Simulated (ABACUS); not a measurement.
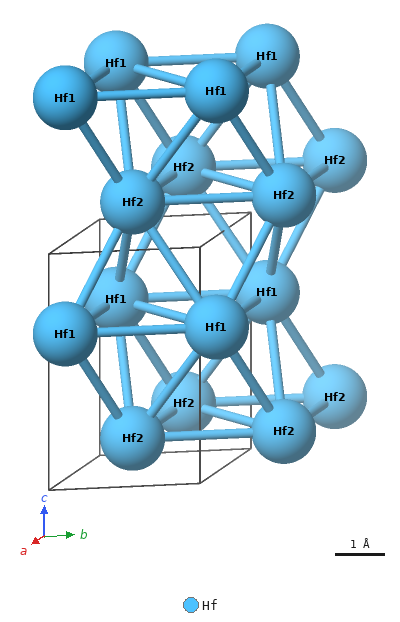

The input geometry (ball-and-stick view of the cell of the calculation, repeated 2 × 2 × 2, seen slightly off an axis; atoms are numbered from 1 in the order of the input). Near neighbours in the crystal (not all of them lie inside the picture): Hf has 12 Hf at 3.13 to 3.20 Å.

## Geometry relaxation of Hf (part 1 of 5)

System: Hf (P6₃/mmc, 2 atoms in the cell).
Method: Kohn-Sham DFT of a periodic cell, revTPSS, SG15 ONCV 1.2 PBE, no spin polarisation (ABACUS 3.10.1).

The structure derives from an entry of the Crystallography Open Database.

Input:
```
INPUT_PARAMETERS
suffix              Hf
calculation         cell-relax
basis_type          pw
pseudo_dir          ./
symmetry            1
dft_functional      MGGA_X_REVTPSS+MGGA_C_REVTPSS
ecutwfc             69
pseudo_rcut         10
nspin               1
nbands              32
ks_solver           dav
smearing_method     fd
smearing_sigma      0.00367493
scf_thr             1e-08
scf_nmax            100
mixing_type         broyden
mixing_beta         0.7
cal_force           1
cal_stress          1
mixing_tau          1
relax_nmax          60
force_thr_ev        0.01
relax_method        cg
out_stru            1
stress_thr          0.2
kpar                4
```

File STRU:
```
ATOMIC_SPECIES
Hf 178.4900 Hf_ONCV_PBE-1.2.upf

LATTICE_CONSTANT
6.0408875026

LATTICE_VECTORS
1.0000000000 0.0000000000 0.0000000000
-0.5000000000 0.8660254038 0.0000000000
0.0000000000 0.0000000000 1.5821941377

ATOMIC_POSITIONS
Cartesian

Hf
0.0
2
0.5000000000 0.2886751346 1.1866456033 1 1 1
-0.0000000001 0.5773502692 0.3955485344 1 1 1
```

File KPT:
```
K_POINTS
0
Gamma
6 6 3 0 0 0
```

Launch command:
```bash
OMP_NUM_THREADS=1 mpirun -np 4 abacus > log
```

What the program printed:
```
ABACUS v3.10.1

               Atomic-orbital Based Ab-initio Computation at UStc

 ------------------------------------------------------------------------------------

 READING GENERAL INFORMATION
                           global_out_dir = OUT.Hf/
                           global_in_card = INPUT
                               pseudo_dir = ./
                              orbital_dir =
                                    DSIZE = 4
                                    GSIZE = 1

 READING UNITCELL INFORMATION
                                    ntype = 1
                  lattice constant (Bohr) = 6.04089
              lattice constant (Angstrom) = 3.1967

 READING ATOM TYPE 1
                               atom label = Hf
                      L=0, number of zeta = 1
                      L=1, number of zeta = 1
                      L=2, number of zeta = 1
             number of atom for this type = 2

                        TOTAL ATOM NUMBER = 2
CARTESIAN COORDINATES ( UNIT =       6.040887502600 Bohr ).
    atom                   x                   y                   z     mag                  vx                  vy                  vz
tauc_Hf1            0.5000000000        0.2886751346        1.1866456033  0.0000        0.0000000000        0.0000000000        0.0000000000
tauc_Hf2           -0.0000000001        0.5773502692        0.3955485344  0.0000        0.0000000000        0.0000000000        0.0000000000

                          Volume (Bohr^3) = 302.06
                             Volume (A^3) = 44.7606

 Lattice vectors: (Cartesian coordinate: in unit of a_0)
                   +1                  +0                  +0
                 -0.5           +0.866025                  +0
                   +0                  +0            +1.58219
 Reciprocal vectors: (Cartesian coordinate: in unit of 2 pi/a_0)
                   +1            +0.57735                  -0
                   -0             +1.1547                  -0
                   +0                  -0           +0.632034
 The esolver type has been set to : ksdft_pw

                PAO radial cut off (Bohr) = 10

 Read in pseudopotential file is Hf_ONCV_PBE-1.2.upf
                     pseudopotential type = NC
          exchange-correlation functional = PBE
                 nonlocal core correction = 0
                        valence electrons = 26
                                     lmax = 3
                           number of zeta = 0
                     number of projectors = 8
                           L of projector = 0
                           L of projector = 0
                           L of projector = 1
                           L of projector = 1
                           L of projector = 2
                           L of projector = 2
                           L of projector = 3
                           L of projector = 3
 XC functional updated to : MGGA_X_REVTPSS+MGGA_C_REVTPSS
          exchange-correlation functional = MGGA_X_REVTPSS+MGGA_C_REVTPSS
     initial pseudo atomic orbital number = 0

 SETUP THE ELECTRONS NUMBER
            electron number of element Hf = 26
      total electron number of element Hf = 52
            AUTOSET number of electrons:  = 52
                           occupied bands = 26
                                   NBANDS = 32
                                   NLOCAL = 18

%%%%%%%%%%%%%%%%%%%%%%%%%%%%%%%%%%%%%%%%%%%%%%%%%%%%%%%%%%%%%%%%%%%%%%%%%%%%%%%%%%%%%%%%%%%%%%%%%%%%%%%%%%
 Warning: the number of valence electrons in pseudopotential > 4 for Hf: [Xe] 4f14 5d2 6s2
 Pseudopotentials with additional electrons can yield (more) accurate outcomes, but may be less efficient.
 If you're confident that your chosen pseudopotential is appropriate, you can safely ignore this warning.
%%%%%%%%%%%%%%%%%%%%%%%%%%%%%%%%%%%%%%%%%%%%%%%%%%%%%%%%%%%%%%%%%%%%%%%%%%%%%%%%%%%%%%%%%%%%%%%%%%%%%%%%%%

 SETUP THE PLANE WAVE BASIS
 energy cutoff for charge/potential (unit:Ry) = 276
            fft grid for charge/potential = [ 32, 32, 54 ]
                        fft grid division = [ 1, 1, 1 ]
        big fft grid for charge/potential = [ 32, 32, 54 ]
                                     nbxx = 55296
                                     nrxx = 55296

 SETUP PLANE WAVES FOR CHARGE/POTENTIAL
                    number of plane waves = 23307
                         number of sticks = 685

 PARALLEL PW FOR CHARGE/POTENTIAL
     PROC   COLUMNS(POT)             PW
        1            685          23307
 --------------- sum -------------------
        1            685          23307
                            number of |g| = 1154
                                  max |g| = 255
                                  min |g| = 0

----------- Double Check Mixing Parameters Begin ------------
mixing_type: broyden
mixing_beta: 0.7
mixing_gg0: 1
mixing_gg0_min: 0.1
mixing_ndim: 8
----------- Double Check Mixing Parameters End ------------

 LATTICE VECTORS: (CARTESIAN COORDINATE: IN UNIT OF A0)
                   +1                  +0                  +0
                 -0.5           +0.866025                  +0
                   +0                  +0            +1.58219
                       right hand lattice = 1
                                   NORM_A = 1
                                   NORM_B = 1
                                   NORM_C = 1.58219
                           ALPHA (DEGREE) = 90
                           BETA  (DEGREE) = 90
                           GAMMA (DEGREE) = 120

 The lattice vectors have been changed (STRU_SIMPLE.cif)

(for optimal symmetric configuration:)
                             BRAVAIS TYPE = 4
                     BRAVAIS LATTICE NAME = 04. Hexagonal cell
                                    ibrav = 4
                                    IBRAV = 4
                                  BRAVAIS = HEXAGONAL CELL
                       LATTICE CONSTANT A = 1
                                C/A RATIO = 1.58219
Original cell was already a primitive cell.
                        ROTATION MATRICES = 24
              PURE POINT GROUP OPERATIONS = 12
                   SPACE GROUP OPERATIONS = 24
                                       C2 = 3
                                       C3 = 2
                                       C4 = 0
                                       C6 = 0
                                       S1 = 3
                                       S3 = 0
                                       S4 = 0
                                       S6 = 2
                              POINT GROUP = D_3d
                                       C2 = 7
                                       C3 = 2
                                       C4 = 0
                                       C6 = 2
                                       S1 = 7
                                       S3 = 2
                                       S4 = 0
                                       S6 = 2
               POINT GROUP IN SPACE GROUP = D_6h

 SETUP K-POINTS
                                    nspin = 1
                   Input type of k points = Monkhorst-Pack(Gamma)
                                   nkstot = 108
                       right hand lattice = 1
(for reciprocal lattice: )
                             BRAVAIS TYPE = 4
                     BRAVAIS LATTICE NAME = 04. Hexagonal cell
                                    ibrav = 4
                       right hand lattice = 1
(for k-lattice: )
                             BRAVAIS TYPE = 4
                     BRAVAIS LATTICE NAME = 04. Hexagonal cell
                                    ibrav = 4
                       right hand lattice = 1
                        ROTATION MATRICES = 24
                               nkstot_ibz = 14
K-POINTS REDUCTION ACCORDING TO SYMMETRY
     IBZ    DIRECT_X    DIRECT_Y    DIRECT_Z  WEIGHT  ibz2bz
       1  0.00000000  0.00000000  0.00000000  0.0093       0
       2 -0.16666667  0.16666667  0.00000000  0.0556       1
       3 -0.33333333  0.33333333  0.00000000  0.0556       2
       4  0.50000000  0.50000000  0.00000000  0.0278       3
       5 -0.16666667  0.33333333  0.00000000  0.0556       7
       6  0.50000000  0.33333333  0.00000000  0.1111       8
       7  0.33333333  0.33333333  0.00000000  0.0185      14
       8  0.00000000  0.00000000  0.33333333  0.0185      36
       9 -0.16666667  0.16666667  0.33333333  0.1111      37
      10 -0.33333333  0.33333333  0.33333333  0.1111      38
      11  0.50000000  0.50000000  0.33333333  0.0556      39
      12 -0.16666667  0.33333333  0.33333333  0.1111      43
      13  0.50000000  0.33333333  0.33333333  0.2222      44
      14  0.33333333  0.33333333  0.33333333  0.0370      50

                               nkstot now = 14
[... K-POINTS DIRECT COORDINATES: 14 rows ...]

           k-point number in this process = 4
       minimum distributed K point number = 3
[... stars of the k points ...]

[... K-POINTS CARTESIAN COORDINATES: 4 rows ...]

[... K-POINTS DIRECT COORDINATES: 4 rows ...]

 SETUP PLANE WAVES FOR WAVE FUNCTIONS
     energy cutoff for wavefunc (unit:Ry) = 69
              fft grid for wave functions = [ 32, 32, 54 ]
                    number of plane waves = 4127
                         number of sticks = 211

 PARALLEL PW FOR WAVE FUNCTIONS
     PROC   COLUMNS(POT)             PW
        1            211           4127
 --------------- sum -------------------
        1            211           4127

 SETUP NONLOCAL PSEUDOPOTENTIALS IN PLANE WAVE BASIS
 Hf non-local projectors:
 projector 1 L=0
 projector 2 L=0
 projector 3 L=1
 projector 4 L=1
 projector 5 L=2
 projector 6 L=2
 projector 7 L=3
 projector 8 L=3
      TOTAL NUMBER OF NONLOCAL PROJECTORS = 64

 Init Non-Local PseudoPotential table :
 Init Non-Local-Pseudopotential done.

                                     npwx = 2922

 -------------------------------------------
 STEP OF RELAXATION : 1
 -------------------------------------------
                                 init_chg = atomic

 PW ALGORITHM --------------- ION=   1  ELEC=   1--------------------------------

 Notice: Threshold on eigenvalues was too large.
 hsover_error=0.52 > DRHO=0.208336
 Origin diag ethr = 0.01
 New diag ethr = 0.000400647

 Density error is 0.205780750091
                          Error Threshold = 0.000400646649358
----------------------------------------------------------
     Energy           Rydberg                 eV
----------------------------------------------------------
 E_KohnSham     -893.3704709392      -12154.9288297162
 E_Harris       -900.1946502413      -12247.7765523985
 E_Fermi        1.7927774101         24.3919880229
----------------------------------------------------------

 PW ALGORITHM --------------- ION=   1  ELEC=   2--------------------------------

 Density error is 0.054152745649
                          Error Threshold = 0.000395732211714
----------------------------------------------------------
     Energy           Rydberg                 eV
----------------------------------------------------------
 E_KohnSham     -893.5804922175      -12157.7863158024
 E_Harris       -889.3624819651      -12100.3973421482
 E_Fermi        1.7604277245         23.9518479708
----------------------------------------------------------

 PW ALGORITHM --------------- ION=   1  ELEC=   3--------------------------------

 Density error is 0.00508095775685
                          Error Threshold = 0.000104139895479
----------------------------------------------------------
     Energy           Rydberg                 eV
----------------------------------------------------------
 E_KohnSham     -893.6040970301      -12158.1074757546
 E_Harris       -892.9805676845      -12149.6239237837
 E_Fermi        1.7695620869         24.0761273463
----------------------------------------------------------

 PW ALGORITHM --------------- ION=   1  ELEC=   4--------------------------------

 Density error is 0.00100577306564
                          Error Threshold = 9.77107260933e-06
----------------------------------------------------------
     Energy           Rydberg                 eV
----------------------------------------------------------
 E_KohnSham     -893.6059931178      -12158.1332733509
 E_Harris       -894.1493462968      -12165.5259726113
 E_Fermi        1.7714837789         24.1022733069
----------------------------------------------------------

 PW ALGORITHM --------------- ION=   1  ELEC=   5--------------------------------

 Density error is 4.75684297555e-05
                          Error Threshold = 1.93417897238e-06
----------------------------------------------------------
     Energy           Rydberg                 eV
----------------------------------------------------------
 E_KohnSham     -893.6062742715      -12158.1370986432
 E_Harris       -893.5028168819      -12156.7294886451
 E_Fermi        1.7703241927         24.0864963286
----------------------------------------------------------

 PW ALGORITHM --------------- ION=   1  ELEC=   6--------------------------------

 Density error is 1.29960660194e-07
                          Error Threshold = 9.14777495299e-08
----------------------------------------------------------
     Energy           Rydberg                 eV
----------------------------------------------------------
 E_KohnSham     -893.6062814136      -12158.1371958167
 E_Harris       -893.5987705137      -12158.0350047807
 E_Fermi        1.7705627290         24.0897417804
----------------------------------------------------------

 PW ALGORITHM --------------- ION=   1  ELEC=   7--------------------------------

 Density error is 1.74650707778e-08
                          Error Threshold = 2.49924346527e-10
----------------------------------------------------------
     Energy           Rydberg                 eV
```

The revTPSS cell relaxation behind this (2 atoms in its input) took 50 s on 4 MPI ranks of Intel Xeon Platinum 8559C (Emerald Rapids). The host was shared with other jobs, which can slow a run.
